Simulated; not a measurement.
## Run report: C2H8GaN, molecular dynamics (part 1 of 2)

The run: molecular dynamics of C2H8GaN, SMILES C[NH][GaH][CH3]. Method and program: RKS revPBE-d3bj/6-31G*.

The geometry comes from this level: PBE0-D4/def2-TZVP. Figures and captions count atoms from 1; the log counts them from 0 in places.

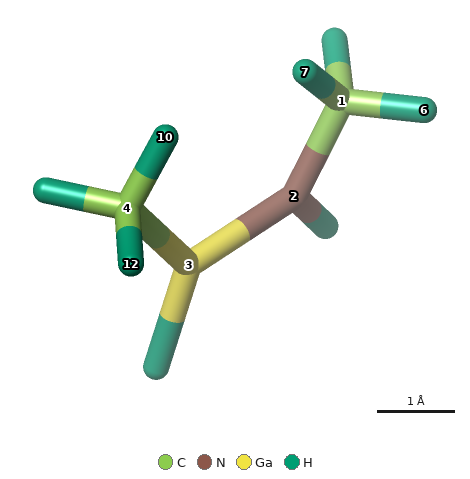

Fig. 1: The structure as given in the input (stick view, seen at a tilt; atoms are numbered from 1 in the order of the input). Sticks mark near contacts. Bond lengths as drawn: C–Ga 1.96 Å, C–H 1.09 to 1.10 Å, C–N 1.44 Å, Ga–H 1.57 Å, Ga–N 1.82 Å and H–N 1.01 Å.

Input file
```yaml
crystal:
  periodic: [false, false, false]
  atoms:
    - {symbol: C, position_ang: [-1.320033, 1.195005, 0.445103]}
    - {symbol: N, position_ang: [-0.796462, 0.661576, -0.788108]}
    - {symbol: Ga, position_ang: [0.549411, -0.542475, -1.024526]}
    - {symbol: C, position_ang: [1.465685, -1.263453, 0.554084]}
    - {symbol: H, position_ang: [-2.382554, 0.959486, 0.587290]}
    - {symbol: H, position_ang: [-1.212569, 2.285324, 0.510581]}
    - {symbol: H, position_ang: [-0.781852, 0.769052, 1.295006]}
    - {symbol: H, position_ang: [-1.263491, 1.026893, -1.603031]}
    - {symbol: H, position_ang: [0.852505, -0.898996, -2.519494]}
    - {symbol: H, position_ang: [1.094001, -0.828235, 1.482657]}
    - {symbol: H, position_ang: [1.332959, -2.346873, 0.605251]}
    - {symbol: H, position_ang: [2.539400, -1.072404, 0.489089]}
basis:
  gaussian: {orbitals: "6-31G*"}
hamiltonian: {xc: {name: revPBE}, dispersion: d3bj}
md: {timestep: 0.5 fs, n_steps: 20, ensemble: nve, temperature: 1000, initial_velocities: maxwell_boltzmann, seed: 554}
```

Hardware: 4 threads of AMD EPYC, 23 GiB of memory available, shared host.

Launch command:
```bash
dft run in.yaml --threads 4 --pin off --events-out ev --progress --plain --max-ram 10444MiB
```

The program's output
```
Functional definition: revPBE
  name "revPBE"
  cite "Zhang & Yang, Phys. Rev. Lett. 80, 890 (1998) doi:10.1103/PhysRevLett.80.890"
  cite "Perdew, Burke & Ernzerhof, Phys. Rev. Lett. 77, 3865 (1996) doi:10.1103/PhysRevLett.77.3865"
  parameter kappa = 1.245
  parameter beta = 0.06672455060314922
  exchange = pbe_x(kappa = kappa, mu = beta*pi^2/3)
  correlation = pbe_c(beta = beta)
1266 factors; their error is unknown
mean field evaluation 1: about -56045.2068 eV, gradient 8.4e1 eV
mean field evaluation 2: about -55987.2869 eV, gradient 1.6e2 eV
mean field evaluation 4: about -56059.8809 eV, gradient 1.2e1 eV
mean field evaluation 8: about -56060.2527 eV, gradient 3.1e-1 eV
mean field evaluation 16: about -56060.1993 eV, gradient 1.5e-4 eV
mean field -56060.19926107 eV, -2060.1743238766 hartree, gradient 5.5e-5 eV, S^2 0.000000; 0 other end points of the search recorded, 0 dependent functions left out
the calculation of the forces begins
reference -56060.19931552 eV, -2060.1743258774 hartree; 29, 29 occupied and 67, 67 virtual orbitals, 1266 factors
md step     0: t =     0.00 fs  T =  1000.0 K  F+E_penalty+E_count = -56060.70341664 eV  E_kin = 1.292600 eV  conserved = -56059.41081665 eV  (28 SCF iters)
these checks for a lower state are left out or cut short: starts, cluster_reference, orbital_swaps, neighbouring_geometries, increment
1266 factors; their error is unknown
mean field -56060.17290290 eV, -2060.1733552316 hartree, gradient 6.6e-6 eV, S^2 0.000000; 0 other end points of the search recorded, 0 dependent functions left out
[... from here on the field's lines of each further geometry are left out, up to the last ...]
md step     1: t =     0.50 fs  T =   979.1 K  F+E_penalty+E_count = -56060.67582910 eV  E_kin = 1.265521 eV  conserved = -56059.41030776 eV  (31 SCF iters, 3 dispersion substeps)
md step     2: t =     1.00 fs  T =   939.9 K  F+E_penalty+E_count = -56060.62436506 eV  E_kin = 1.214975 eV  conserved = -56059.40938989 eV  (31 SCF iters, 3 dispersion substeps)
md step     3: t =     1.50 fs  T =   893.9 K  F+E_penalty+E_count = -56060.56377958 eV  E_kin = 1.155410 eV  conserved = -56059.40836922 eV  (31 SCF iters, 3 dispersion substeps)
md step     4: t =     2.00 fs  T =   852.9 K  F+E_penalty+E_count = -56060.51018749 eV  E_kin = 1.102486 eV  conserved = -56059.40770124 eV  (31 SCF iters, 3 dispersion substeps)
md step     5: t =     2.50 fs  T =   825.1 K  F+E_penalty+E_count = -56060.47417676 eV  E_kin = 1.066467 eV  conserved = -56059.40771021 eV  (31 SCF iters, 3 dispersion substeps)
md step     6: t =     3.00 fs  T =   810.5 K  F+E_penalty+E_count = -56060.45600218 eV  E_kin = 1.047671 eV  conserved = -56059.40833139 eV  (32 SCF iters, 3 dispersion substeps)
md step     7: t =     3.50 fs  T =   802.5 K  F+E_penalty+E_count = -56060.44650126 eV  E_kin = 1.037350 eV  conserved = -56059.40915121 eV  (32 SCF iters, 3 dispersion substeps)
md step     8: t =     4.00 fs  T =   791.8 K  F+E_penalty+E_count = -56060.43314655 eV  E_kin = 1.023428 eV  conserved = -56059.40971819 eV  (33 SCF iters, 3 dispersion substeps)
md step     9: t =     4.50 fs  T =   771.4 K  F+E_penalty+E_count = -56060.40685563 eV  E_kin = 0.997048 eV  conserved = -56059.40980783 eV  (33 SCF iters, 3 dispersion substeps)
md step    10: t =     5.00 fs  T =   739.7 K  F+E_penalty+E_count = -56060.36560534 eV  E_kin = 0.956141 eV  conserved = -56059.40946446 eV  (32 SCF iters, 3 dispersion substeps)
md step    11: t =     5.50 fs  T =   700.3 K  F+E_penalty+E_count = -56060.31403930 eV  E_kin = 0.905156 eV  conserved = -56059.40888325 eV  (33 SCF iters, 3 dispersion substeps)
md step    12: t =     6.00 fs  T =   659.4 K  F+E_penalty+E_count = -56060.26067008 eV  E_kin = 0.852396 eV  conserved = -56059.40827409 eV  (33 SCF iters, 3 dispersion substeps)
md step    13: t =     6.50 fs  T =   624.2 K  F+E_penalty+E_count = -56060.21467021 eV  E_kin = 0.806882 eV  conserved = -56059.40778856 eV  (33 SCF iters, 3 dispersion substeps)
md step    14: t =     7.00 fs  T =   600.3 K  F+E_penalty+E_count = -56060.18345338 eV  E_kin = 0.775951 eV  conserved = -56059.40750189 eV  (33 SCF iters, 3 dispersion substeps)
md step    15: t =     7.50 fs  T =   591.0 K  F+E_penalty+E_count = -56060.17139313 eV  E_kin = 0.763964 eV  conserved = -56059.40742958 eV  (31 SCF iters, 3 dispersion substeps)
md step    16: t =     8.00 fs  T =   597.2 K  F+E_penalty+E_count = -56060.17948517 eV  E_kin = 0.771930 eV  conserved = -56059.40755565 eV  (33 SCF iters, 3 dispersion substeps)
md step    17: t =     8.50 fs  T =   617.1 K  F+E_penalty+E_count = -56060.20554302 eV  E_kin = 0.797685 eV  conserved = -56059.40785848 eV  (31 SCF iters, 3 dispersion substeps)
md step    18: t =     9.00 fs  T =   646.9 K  F+E_penalty+E_count = -56060.24453625 eV  E_kin = 0.836214 eV  conserved = -56059.40832245 eV  (33 SCF iters, 3 dispersion substeps)
md step    19: t =     9.50 fs  T =   680.8 K  F+E_penalty+E_count = -56060.28890626 eV  E_kin = 0.879982 eV  conserved = -56059.40892376 eV  (33 SCF iters, 3 dispersion substeps)
the calculation of the forces begins
reference -56059.84323772 eV, -2060.1612402598 hartree; 29, 29 occupied and 67, 67 virtual orbitals, 1266 factors
1266 factors; their error is unknown
mean field evaluation 192: about -56059.8432 eV, gradient 7.1e-3 eV
mean field -56059.84318299 eV, -2060.1612382485 hartree, gradient 2.4e-5 eV, S^2 0.000000; 1 other end points of the search recorded, 0 dependent functions left out
the calculation of the forces begins
reference -56059.84323772 eV, -2060.1612402598 hartree; 29, 29 occupied and 67, 67 virtual orbitals, 1266 factors
md step    20: t =    10.00 fs  T =   711.3 K  F+E_penalty+E_count = -56060.32906901 eV  E_kin = 0.919474 eV  conserved = -56059.40959512 eV  (31 SCF iters, 3 dispersion substeps)
```

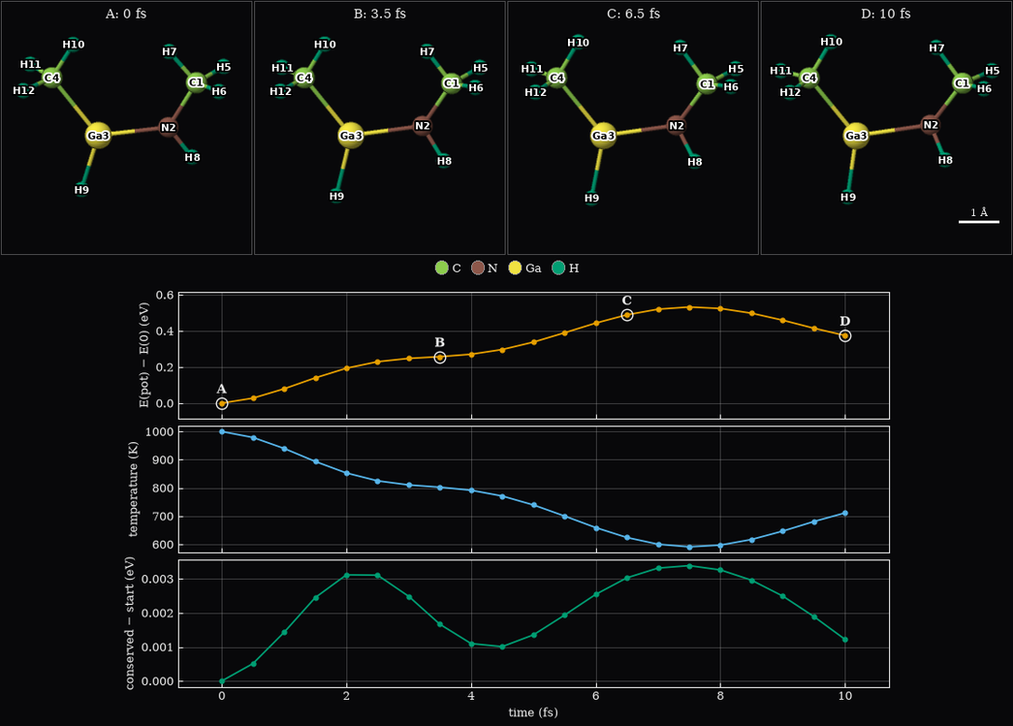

Fig. 2: Frames of the molecular dynamics (ball-and-stick, seen at a tilt) above the curves, on which the letters mark them. The trajectory kept here has 21 frames over 10 fs. The temperature starts at 1000 K, ranges from 591 to 1000 K and averages 652 K over the second half. The potential energy ends 0.374 eV above its first value. The conserved quantity stays within 0.0034 eV. After an unweighted best fit of the last frame on the first, the root-mean-square displacement is 0.20 Å, and H8 has moved furthest (0.34 Å).

```
Total energy: -56060.32912374 eV, -2060.1790962417 hartree
Atom 0 at    -1.418594     1.342399     0.459103 Å, force     0.306308    -1.570294     1.361569 eV/Å
Atom 1 at    -0.881451     0.662931    -0.732409 Å, force     1.120270    -0.002434     0.245439 eV/Å
Atom 2 at     0.569133    -0.580683    -1.038051 Å, force    -0.746468     1.275302     0.321678 eV/Å
Atom 3 at     1.526129    -1.284079     0.551304 Å, force    -0.489203    -0.434394    -0.126374 eV/Å
Atom 4 at    -2.503355     1.159568     0.512441 Å, force    -0.320604     0.137268     0.039317 eV/Å
Atom 5 at    -1.272400     2.437371     0.626658 Å, force     0.391169    -0.301966    -0.600174 eV/Å
Atom 6 at    -0.994418     0.811162     1.378652 Å, force    -0.366504     0.616443    -0.707525 eV/Å
Atom 7 at    -0.840778     1.310056    -1.500907 Å, force    -0.371062     0.417308    -0.881406 eV/Å
Atom 8 at     0.911432    -0.532932    -2.611362 Å, force    -0.090448    -0.221192     0.353526 eV/Å
Atom 9 at     1.039999    -0.981711     1.504520 Å, force     0.051989    -0.190015    -0.359229 eV/Å
Atom 10 at     1.596951    -2.395656     0.468240 Å, force     0.250758     0.501902     0.292140 eV/Å
Atom 11 at     2.511981    -0.800150     0.496981 Å, force     0.263796    -0.227928     0.061039 eV/Å
Dipole moment:     0.113701     0.058504     0.130868 e Å
```

Trajectory as extended XYZ (Å, eV, eV/Å), 21 frames, from step=0 to step=20
```
12
Properties=species:S:1:pos:R:3:forces:R:3 step=0 time_fs=0.0 energy=-56060.70342 temperature=1000.0
C    -1.3200    1.1950    0.4451   -0.0615   0.0654   0.1820
N    -0.7965    0.6616   -0.7881    0.0637  -0.0525   0.0572
Ga    0.5494   -0.5425   -1.0245    0.2764  -0.2505  -0.0892
C     1.4657   -1.2635    0.5541   -0.0402   0.0312  -0.0460
H    -2.3826    0.9595    0.5873   -0.3962  -0.0787   0.0474
H    -1.2126    2.2853    0.5106    0.0306   0.4051   0.0192
H    -0.7819    0.7691    1.2950    0.1978  -0.1592   0.2634
H    -1.2635    1.0269   -1.6030   -0.2578   0.1990  -0.5007
H     0.8525   -0.8990   -2.5195    0.0186  -0.0290  -0.2246
H     1.0940   -0.8282    1.4827   -0.1326   0.1550   0.3202
H     1.3330   -2.3469    0.6053   -0.0662  -0.3725   0.0062
H     2.5394   -1.0724    0.4891    0.3674   0.0866  -0.0353
12
Properties=species:S:1:pos:R:3:forces:R:3 step=1 time_fs=0.5 energy=-56060.67583 temperature=979.1
C    -1.3225    1.2029    0.4446   -0.6053   0.0553  -0.1912
N    -0.8015    0.6608   -0.7834    0.1836  -0.0362  -0.0714
Ga    0.5504   -0.5445   -1.0250    0.2378  -0.1570  -0.2172
C     1.4686   -1.2655    0.5544   -0.0435   0.3184  -0.2951
H    -2.3878    0.9682    0.5859   -0.3611  -0.0645   0.0132
H    -1.2244    2.2866    0.5293    0.1166   0.6171  -0.0918
H    -0.8061    0.7804    1.2840    0.5845  -0.4701   0.8158
H    -1.2401    1.0478   -1.6053   -0.2564   0.1891  -0.4539
H     0.8596   -0.8807   -2.5397   -0.0257   0.0020  -0.0195
H     1.0998   -0.8370    1.4780   -0.2930   0.2533   0.5443
H     1.3402   -2.3388    0.5939   -0.0394  -0.7444   0.0447
H     2.5341   -1.0498    0.4926    0.5017   0.0371  -0.0781
12
Properties=species:S:1:pos:R:3:forces:R:3 step=2 time_fs=1.0 energy=-56060.62437 temperature=939.9
C    -1.3251    1.2108    0.4441   -1.1309   0.0875  -0.5512
N    -0.8066    0.6599   -0.7788    0.2515   0.0328  -0.2914
Ga    0.5514   -0.5466   -1.0255    0.2004  -0.0618  -0.3388
C     1.4714   -1.2674    0.5546   -0.0157   0.5879  -0.5029
H    -2.3939    0.9767    0.5846   -0.3030  -0.0442  -0.0232
H    -1.2360    2.2894    0.5477    0.1946   0.7748  -0.1961
H    -0.8290    0.7907    1.2750    0.9396  -0.7727   1.3488
H    -1.2173    1.0692   -1.6087   -0.2091   0.1295  -0.3136
H     0.8665   -0.8623   -2.5600   -0.0685   0.0259   0.1780
H     1.1050   -0.8452    1.4746   -0.4349   0.3278   0.7297
H     1.3473   -2.3324    0.5826   -0.0034  -1.0677   0.0762
H     2.5300   -1.0271    0.4960    0.5794  -0.0198  -0.1155
12
Properties=species:S:1:pos:R:3:forces:R:3 step=3 time_fs=1.5 energy=-56060.56378 temperature=893.9
C    -1.3279    1.2187    0.4435   -1.5782   0.1363  -0.8133
N    -0.8116    0.6591   -0.7742    0.2862   0.1490  -0.5801
Ga    0.5524   -0.5486   -1.0260    0.1629   0.0351  -0.4493
C     1.4743   -1.2693    0.5548    0.0345   0.8118  -0.6468
H    -2.4007    0.9851    0.5832   -0.2291  -0.0194  -0.0598
H    -1.2471    2.2940    0.5657    0.2638   0.8604  -0.2950
H    -0.8497    0.7991    1.2692    1.2119  -1.0206   1.7767
H    -1.1951    1.0909   -1.6128   -0.1359   0.0247  -0.1016
H     0.8734   -0.8439   -2.5798   -0.1088   0.0421   0.3620
H     1.1091   -0.8526    1.4730   -0.5466   0.3678   0.8522
H     1.3545   -2.3287    0.5716    0.0445  -1.2998   0.1012
H     2.5273   -1.0045    0.4991    0.5947  -0.0874  -0.1461
12
Properties=species:S:1:pos:R:3:forces:R:3 step=4 time_fs=2.0 energy=-56060.51019 temperature=852.9
C    -1.3310    1.2267    0.4427   -1.8938   0.1657  -0.8920
N    -0.8165    0.6583   -0.7697    0.3075   0.2994  -0.9045
Ga    0.5534   -0.5507   -1.0266    0.1246   0.1331  -0.5454
C     1.4771   -1.2709    0.5548    0.0944   0.9645  -0.7116
H    -2.4081    0.9935    0.5817   -0.1468   0.0079  -0.0946
H    -1.2575    2.3007    0.5830    0.3244   0.8649  -0.3901
H    -0.8674    0.8051    1.2677    1.3564  -1.1667   2.0129
H    -1.1731    1.1127   -1.6172   -0.0574  -0.1129   0.1502
H     0.8799   -0.8254   -2.5988   -0.1455   0.0509   0.5287
H     1.1119   -0.8591    1.4735   -0.6189   0.3664   0.8937
H     1.3617   -2.3280    0.5607    0.1050  -1.4058   0.1219
H     2.5260   -0.9821    0.5018    0.5500  -0.1673  -0.1692
12
Properties=species:S:1:pos:R:3:forces:R:3 step=5 time_fs=2.5 energy=-56060.47418 temperature=825.1
C    -1.3345    1.2346    0.4418   -2.0491   0.1440  -0.7338
N    -0.8214    0.6576   -0.7653    0.3317   0.4670  -1.2296
Ga    0.5544   -0.5527   -1.0271    0.0848   0.2315  -0.6251
C     1.4800   -1.2724    0.5547    0.1512   1.0300  -0.6928
H    -2.4158    1.0019    0.5799   -0.0628   0.0360  -0.1257
H    -1.2672    2.3095    0.5994    0.3770   0.7897  -0.4825
H    -0.8819    0.8083    1.2710    1.3515  -1.1792   2.0028
H    -1.1513    1.1342   -1.6212    0.0097  -0.2670   0.4077
H     0.8861   -0.8068   -2.6165   -0.1780   0.0526   0.6754
H     1.1132   -0.8648    1.4760   -0.6472   0.3224   0.8463
H     1.3692   -2.3307    0.5502    0.1765  -1.3683   0.1418
H     2.5260   -0.9601    0.5042    0.4546  -0.2587  -0.1844
```

Time and hardware: the run behind this (12 atoms in its input) took 18 s on 4 threads of AMD EPYC 7B13. The machine was shared with other jobs. The program was a development build.
